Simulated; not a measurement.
MnV: single-point calculation (part 1 of 2)

MnV (Pm-3m, 4 atoms in the cell), computed with DFT, LDA, PAW with the program's default frozen-core files, scalar-relativistic, spin-polarised.

The structure derives from an entry of the Crystallography Open Database. It belongs to a series of runs on one base structure; here: moments start +-+-, PAW files.

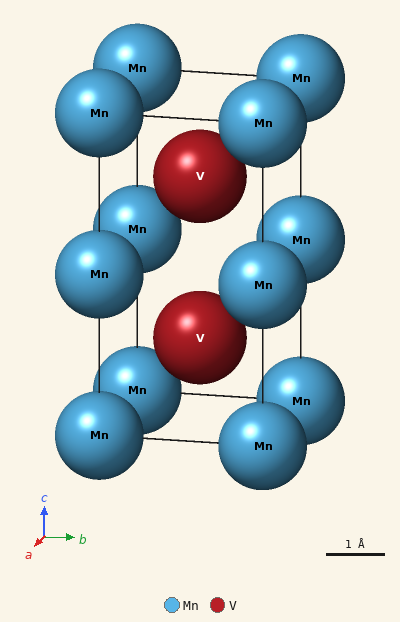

Fig. 1: The structure as given in the input (spheres-only view of the cell of the calculation, seen slightly off an axis).

## Summary

- outcome: converged
- space group (tolerance 0.01 Å): Pm-3m (221)
- electrons treated: 56
- free energy: −13404.4880 eV
- Fermi energy: 17.958 eV
- net moment of the cell: 0.00 μB
- integrated absolute moment: 0.00 μB
- pressure: −21.89 GPa
- largest force (length of the vector): under 0.001 eV/Å
- hardware: 2 threads of Arm Neoverse V1, 24 GiB of memory available, shared host
- wall time: 17 s (CPU time 33 s)
- peak memory: 0.43 GiB

Warnings of the run: some starting moments were not kept. The cell is under a tension of 22 GPa at this level, so it is not at its equilibrium volume.

## Input
```yaml
crystal:
  lattice:
    - [2.9, 0.0, 0.0]
    - [0.0, 2.9, 0.0]
    - [0.0, 0.0, 5.8]
  atoms:
    - { symbol: Mn, position: [0.0, 0.0, 0.0], spin: 4.0 }
    - { symbol: Mn, position: [0.0, 0.0, 0.5], spin: -4.0 }
    - { symbol: V, position: [0.5, 0.5, 0.25], spin: 2.0 }
    - { symbol: V, position: [0.5, 0.5, 0.75], spin: -2.0 }
magnetization:
  spin_polarized: true
kpoints:
  mp_grid: { grid: [10, 10, 5] }
scf:
  occupations: { method: fermi_dirac, width: 0.05 }
  lower_state_search: "off"
hamiltonian:
  xc: lda
  pseudopotentials: { kind: paw }
output:
  forces: true
  stress: true
  eigenvalues: true
  populations: true
  write_density: true
  write_potential: true
  elf: true
  volumetric_format: npy
```

Launch command:
```bash
dft run input.yaml --threads 2 --pin off --max-ram 6144MiB --backend cpu --events-out ev --progress --plain --runs-dir out
```

## Output
```
Engine: dft, aarch64-unknown-linux-gnu
Pseudopotentials: kind: paw
Pseudopotential: Mn, paw, valence charge 15, recommended cutoff 420 eV (normal), Mn.paw
Pseudopotential: V, paw, valence charge 13, recommended cutoff 420 eV (normal), V.paw
Functional definition: SPW92
  exchange = slater_x
  correlation = pw_c
Crystal: 4 atoms, lattice volume = 48.778 Å³
Basis set: ecut = 420 eV, 943 PW (Γ)
Bands: 41, of which v1, the nominal top of the filled ones, is band 28 counted from 1 (27 counted from 0)
Symmetry: 8 space group operations
Space group: P4mm (ITA 99), of the structure as read, at distance tolerance 3.7e-5 Å
Magnetic group: BNS 99.168 (UNI 828), of the structure as read, at distance tolerance 3.7e-5 Å
k-points: 63 of 500 (time reversal used)
Non-local potential: Mn, projectors of the file, l = 0: 3, l = 1: 2, l = 2: 3, l = 3: 1
Non-local potential: V, projectors of the file, l = 0: 3, l = 1: 2, l = 2: 3, l = 3: 1
PAW form: soft (Blöchl's): semilocal exchange-correlation on the pseudo side does not see the compensation charge
PAW frozen core: Mn, regenerated for the run's functional, and the local potential with it (the file was generated under x = pbe(κ = 0.804, μ = 0.2195149727645171), c = pbe(β = 0.06672455060314922))
PAW frozen core: V, regenerated for the run's functional, and the local potential with it (the file was generated under x = pbe(κ = 0.804, μ = 0.2195149727645171), c = pbe(β = 0.06672455060314922))
PAW one-centre angular grid: Mn, 590 points (default); XC on 64 Gauss nodes
PAW one-centre angular grid: V, 590 points (default); XC on 64 Gauss nodes
Initial density: superposition of atomic densities (chi_scale 0.1, normalization cell)
Starting moments: Σ|m| = 12 μB on 4 of 4 sites
Starting magnetic order: antiferromagnet; a translation exchanges its spin sublattices: spin-degenerate at every k-point
Initial wavefunctions: pseudopotential atomic-orbital guess
Functional: x = slater, c = lda
SCF iter   1: F=—  HF=-13402.271000 eV  |F-HF|=—  |Δ(HF+E_count)|=         —  Δρ=1.68e-1 (↑1.68e-1 ↓1.68e-1)  dr2=5.96e0  dr2_m=1.13e1  M=0.000 μB ∫|m|=5.456 μB  β_m=0.30  ethr=3.10e-3  ⟨swp⟩=3.9  Hψ=7759  notcnv=0  defer=38
preconditioner: auto → Kerker (q_TF=auto, 2.792 Å⁻¹)  [metal: Δε(μ)=0.009 eV  Ē_g=5.985 eV  σ=0.050 eV  W_gap=0.04  n_scr=16 (ndim 8)  ℏωp=26.0 eV  f_vac=0.000  D(μ)=4.83/eV (n_scr^D=54)]
spin=Collinear: Kerker preconditioning applied to the charge; magnetization (m = ρ↑ − ρ↓) channel mixes plain (no charge-response kernel on spin).
SCF iter   2: F=—  HF=-13402.486605 eV  |F-HF|=—  |Δ(HF+E_count)|=   2.16e-1  Δρ=1.30e-1 (↑1.30e-1 ↓1.30e-1)  dr2=2.32e0  dr2_m=6.80e0  M=0.000 μB ∫|m|=5.178 μB  β_m=0.30  ethr=3.10e-3  ⟨swp⟩=2.2  Hψ=4739  notcnv=0  defer=107
SCF iter   3: F=—  HF=-13402.971287 eV  |F-HF|=—  |Δ(HF+E_count)|=   4.85e-1  Δρ=1.06e-1 (↑1.06e-1 ↓1.06e-1)  dr2=2.76e0  dr2_m=4.50e0  M=0.000 μB ∫|m|=4.516 μB  β_m=0.30  ethr=3.10e-3  ⟨swp⟩=2.6  Hψ=3886  notcnv=0  defer=107
SCF iter   4: F=—  HF=-13403.186075 eV  |F-HF|=—  |Δ(HF+E_count)|=   2.15e-1  Δρ=7.99e-2 (↑7.99e-2 ↓7.99e-2)  dr2=1.02e-1  dr2_m=2.81e0  M=0.000 μB ∫|m|=4.240 μB  β_m=0.30  ethr=3.10e-3  ⟨swp⟩=2.0  Hψ=3723  notcnv=0  defer=107
SCF iter   5: F=—  HF=-13403.507398 eV  |F-HF|=—  |Δ(HF+E_count)|=   3.21e-1  Δρ=7.21e-2 (↑7.21e-2 ↓7.21e-2)  dr2=5.06e-1  dr2_m=2.22e0  M=0.000 μB ∫|m|=3.675 μB  β_m=0.30  ethr=1.82e-4  ⟨swp⟩=2.9  Hψ=4834  notcnv=0  defer=106
SCF iter   6: F=—  HF=-13403.711079 eV  |F-HF|=—  |Δ(HF+E_count)|=   2.04e-1  Δρ=6.19e-2 (↑6.19e-2 ↓6.19e-2)  dr2=1.20e-3  dr2_m=1.71e0  M=0.000 μB ∫|m|=3.268 μB  β_m=0.30  ethr=1.82e-4  ⟨swp⟩=2.4  Hψ=3739  notcnv=0  defer=106
SCF iter   7: F=—  HF=-13403.880173 eV  |F-HF|=—  |Δ(HF+E_count)|=   1.69e-1  Δρ=5.49e-2 (↑5.49e-2 ↓5.49e-2)  dr2=8.79e-3  dr2_m=1.35e0  M=0.000 μB ∫|m|=2.872 μB  β_m=0.30  ethr=2.13e-6  ⟨swp⟩=2.2  Hψ=5402  notcnv=0  defer=106
SCF iter   8: F=—  HF=-13404.019102 eV  |F-HF|=—  |Δ(HF+E_count)|=   1.39e-1  Δρ=4.76e-2 (↑4.76e-2 ↓4.76e-2)  dr2=9.95e-2  dr2_m=9.93e-1  M=0.000 μB ∫|m|=2.581 μB  β_m=0.30  ethr=2.13e-6  ⟨swp⟩=2.9  Hψ=5496  notcnv=0  defer=106
SCF iter   9: F=—  HF=-13404.115063 eV  |F-HF|=—  |Δ(HF+E_count)|=   9.60e-2  Δρ=4.39e-2 (↑4.39e-2 ↓4.39e-2)  dr2=2.34e-2  dr2_m=8.56e-1  M=0.000 μB ∫|m|=2.218 μB  β_m=0.30  ethr=2.13e-6  ⟨swp⟩=2.9  Hψ=5324  notcnv=0  defer=106
SCF iter  10: F=—  HF=-13404.197279 eV  |F-HF|=—  |Δ(HF+E_count)|=   8.22e-2  Δρ=3.87e-2 (↑3.87e-2 ↓3.87e-2)  dr2=1.71e-2  dr2_m=6.64e-1  M=0.000 μB ∫|m|=1.956 μB  β_m=0.30  ethr=2.13e-6  ⟨swp⟩=2.0  Hψ=4892  notcnv=0  defer=106
SCF iter  11: F=—  HF=-13404.261212 eV  |F-HF|=—  |Δ(HF+E_count)|=   6.39e-2  Δρ=3.40e-2 (↑3.40e-2 ↓3.40e-2)  dr2=1.60e-2  dr2_m=5.15e-1  M=0.000 μB ∫|m|=1.727 μB  β_m=0.30  ethr=2.13e-6  ⟨swp⟩=2.0  Hψ=4954  notcnv=0  defer=102
SCF iter  12: F=—  HF=-13404.309797 eV  |F-HF|=—  |Δ(HF+E_count)|=   4.86e-2  Δρ=2.93e-2 (↑2.93e-2 ↓2.93e-2)  dr2=6.74e-3  dr2_m=3.83e-1  M=0.000 μB ∫|m|=1.544 μB  β_m=0.30  ethr=2.13e-6  ⟨swp⟩=2.2  Hψ=5131  notcnv=0  defer=102
Mixer restart at iter 12: flushing history
spin-set hold released at iteration 12 (site moments contracting): the magnetisation degrees of freedom join the quasi-Newton model from the next iteration; the mixer history was flushed
SCF iter  13: F=—  HF=-13404.347605 eV  |F-HF|=—  |Δ(HF+E_count)|=   3.78e-2  Δρ=2.63e-2 (↑2.63e-2 ↓2.63e-2)  dr2=1.34e-2  dr2_m=3.06e-1  M=0.000 μB ∫|m|=1.361 μB  β_m=0.65  ethr=2.13e-6  ⟨swp⟩=2.0  Hψ=4588  notcnv=0  defer=98
SCF iter  14: F=—  HF=-13404.607795 eV  |F-HF|=—  |Δ(HF+E_count)|=   2.60e-1  Δρ=4.61e-2 (↑4.61e-2 ↓4.61e-2)  dr2=4.16e0  dr2_m=1.13e-1  M=0.000 μB ∫|m|=0.831 μB  β_m=0.11  ethr=2.13e-6  ⟨swp⟩=3.2  Hψ=6304  notcnv=0  defer=98  recentre
SCF iter  15: F=—  HF=-13404.397685 eV  |F-HF|=—  |Δ(HF+E_count)|=   2.10e-1  Δρ=2.09e-2 (↑2.09e-2 ↓2.09e-2)  dr2=1.73e-3  dr2_m=1.95e-1  M=0.000 μB ∫|m|=1.085 μB  β_m=0.27  ethr=2.13e-6  ⟨swp⟩=3.0  Hψ=6108  notcnv=0  defer=99
SCF iter  16: F=—  HF=-13404.481489 eV  |F-HF|=—  |Δ(HF+E_count)|=   8.38e-2  Δρ=5.93e-3 (↑5.93e-3 ↓5.93e-3)  dr2=4.08e-3  dr2_m=1.48e-2  M=0.000 μB ∫|m|=0.290 μB  β_m=0.68  ethr=2.13e-6  ⟨swp⟩=2.7  Hψ=5657  notcnv=0  defer=99
SCF iter  17: F=—  HF=-13404.487663 eV  |F-HF|=—  |Δ(HF+E_count)|=   6.17e-3  Δρ=1.56e-3 (↑1.56e-3 ↓1.56e-3)  dr2=1.35e-3  dr2_m=8.07e-4  M=0.000 μB ∫|m|=0.060 μB  β_m=0.84  ethr=2.13e-6  ⟨swp⟩=2.3  Hψ=5092  notcnv=0  defer=99
SCF iter  18: F=—  HF=-13404.487940 eV  |F-HF|=—  |Δ(HF+E_count)|=   2.77e-4  Δρ=5.82e-4 (↑5.82e-4 ↓5.82e-4)  dr2=4.66e-5  dr2_m=1.38e-4  M=0.000 μB ∫|m|=0.027 μB  β_m=0.92  ethr=2.13e-6  ⟨swp⟩=2.1  Hψ=3148  notcnv=0  defer=99
SCF iter  19: F=—  HF=-13404.487990 eV  |F-HF|=—  |Δ(HF+E_count)|=   5.06e-5  Δρ=2.34e-4 (↑2.34e-4 ↓2.34e-4)  dr2=1.25e-4  dr2_m=9.24e-7  M=0.000 μB ∫|m|=0.003 μB  β_m=0.96  ethr=8.32e-8  ⟨swp⟩=2.0  Hψ=4165  notcnv=0  defer=99
SCF iter  20: F=—  HF=-13404.487984 eV  |F-HF|=—  |Δ(HF+E_count)|=   6.21e-6  Δρ=3.87e-5 (↑3.87e-5 ↓3.87e-5)  dr2=3.02e-6  dr2_m=3.16e-8  M=0.000 μB ∫|m|=0.000 μB  β_m=0.87  ethr=8.32e-8  ⟨swp⟩=1.2  Hψ=2524  notcnv=0  defer=99
SCF iter  21: F=—  HF=-13404.487984 eV  |F-HF|=—  |Δ(HF+E_count)|=   5.73e-8  Δρ=1.15e-5 (↑1.15e-5 ↓1.15e-5)  dr2=2.90e-7  dr2_m=3.25e-9  M=0.000 μB ∫|m|=0.000 μB  β_m=0.94  ethr=5.40e-9  ⟨swp⟩=1.0  Hψ=2503  notcnv=0  defer=99
iter 22 did not close the SCF: its close was put off for a magnetic moment that had not settled (scf_convergence_deferred on its scf_iter line)
SCF iter  22: F=-13404.487984 eV  HF=-13404.487984 eV  |F-HF|=6.28e-9  |Δ(HF+E_count)|=   5.15e-9  Δρ=2.44e-6 (↑2.44e-6 ↓2.44e-6)  dr2=7.48e-9  dr2_m=4.95e-10  M=0.000 μB ∫|m|=0.000 μB  β_m=0.97  ethr=1.79e-10  ⟨swp⟩=10.6  Hψ=14195  notcnv=0
SCF iter  23: F=-13404.487984 eV  HF=-13404.487984 eV  |F-HF|=1.97e-9  |Δ(HF+E_count)|=   1.21e-9  Δρ=9.56e-7 (↑9.56e-7 ↓9.56e-7)  dr2=1.95e-9  dr2_m=8.68e-12  M=0.000 μB ∫|m|=0.000 μB  ethr=1.33e-11  ⟨swp⟩=4.3  Hψ=11357  notcnv=0
WARN: the starting moments were not kept: the SCF closed with an absolute magnetisation of 4.2e-6 μB, where they sum to 12 μB in size (4 sites). That is at most 0.1 of that sum. Measured as dr2_m measures the in/out step, that magnetisation stands 3.1e-12 eV from none, at or under the dr2_threshold of 1.0e-7 eV: it is no larger than a step whose dr2_m would equal this threshold. The system may hold no moment; this SCF shows only that its start led to no more than that. To try another start: raise the starting moments (crystal.atoms[].spin, magnetization.per_species, magnetization.initial_magnetization, or on a non-collinear deck that types none of these the spinor_matrix: blocks that start its atoms; where the total moment is fixed, keep their sum and leave initial_magnetization as it is; typed ones take the place of any that the run laid by itself, positive ones on a crystal's lanthanoids without a Hubbard term where scf.initial_density.shell_occupations: [] is typed) or, if the notice of its spin-set hold's release reads "site moments contracting" or "site moments show no strong build", lengthen the hold (scf.mixing.spin_hold: { on: { confirm: 4 } }). Each may lead to a state that holds a moment. A second SCF, from the converged charge density, with the starting moments and any scf.initial_density.shell_occupations laid on it anew, would have followed, and was not run: the deck does not ask for one (magnetization.retry_lost_moments is false, the default). To let it run, set magnetization.retry_lost_moments: true and run the deck again, where that key's refused combinations let it; where memory then withholds it, that run's warning says so.
SCF 1 converged in 23 iterations: F = -13404.487984 eV  dr2 = 1.95e-9
  greatest PAW one-centre occupation: 1.000 electrons in one spin orbital (limit 2), on the Mn atom at site 1 (counted from 0), in its partial waves of l = 0
```

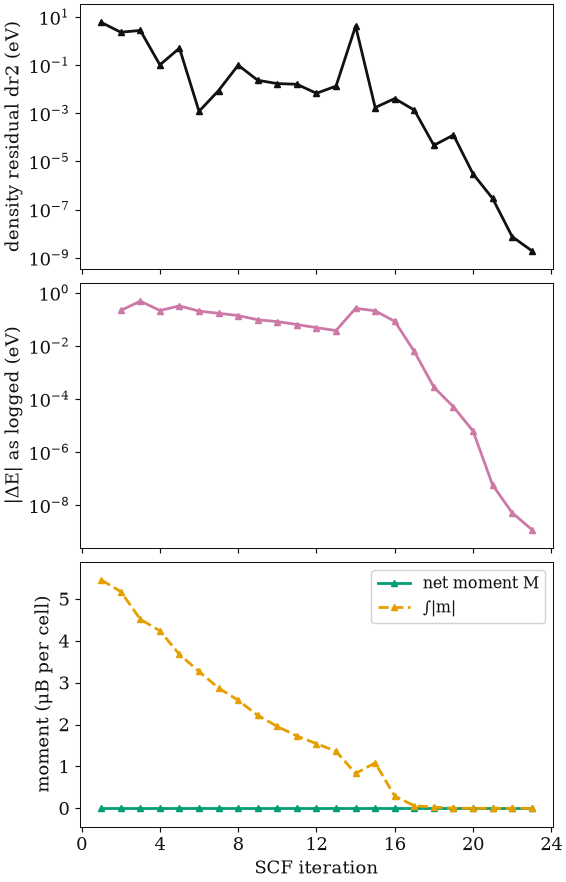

Fig. 2: Convergence of the self-consistent field: density residual dr2, size of the energy change and magnetic moment against the SCF iteration. The residual falls unevenly and jumps up by a factor of two or more 6 times on the way down. The net moment stays at 0.0 μB per cell, and ∫|m| falls to zero.

```
SCF converged after 23 iterations
Magnetization: 0.0000 μB (28.0000 up, 28.0000 down)
Absolute magnetization: 0.0000 μB (∫|ρ↑−ρ↓|, with the PAW one-centre terms)
Spin contamination: 0.0000 ħ² per cell (⟨S²⟩ above its minimum at these occupations)
Per-site moments (μB) at R_I (Å): [(-2.818566929581892e-7, 1.0359828892771348), (2.818566929581892e-7, 1.0359828892771348), (-1.0410516021625988e-6, 1.0359828892771348), (1.0410516021625986e-6, 1.0359828892771348)]
Free energy (F): -13404.487984 eV
Harris-Foulkes:  -13404.487984 eV  (|F-HF|=1.97e-9)
Internal energy: -13404.473957 eV  (E = F + TS)
E sigma→0 (E₀):  -13404.480971 eV
Entropy (-TS):   -0.014027 eV (-3.507 meV/atom)
Fermi energy:    17.958023 eV
```
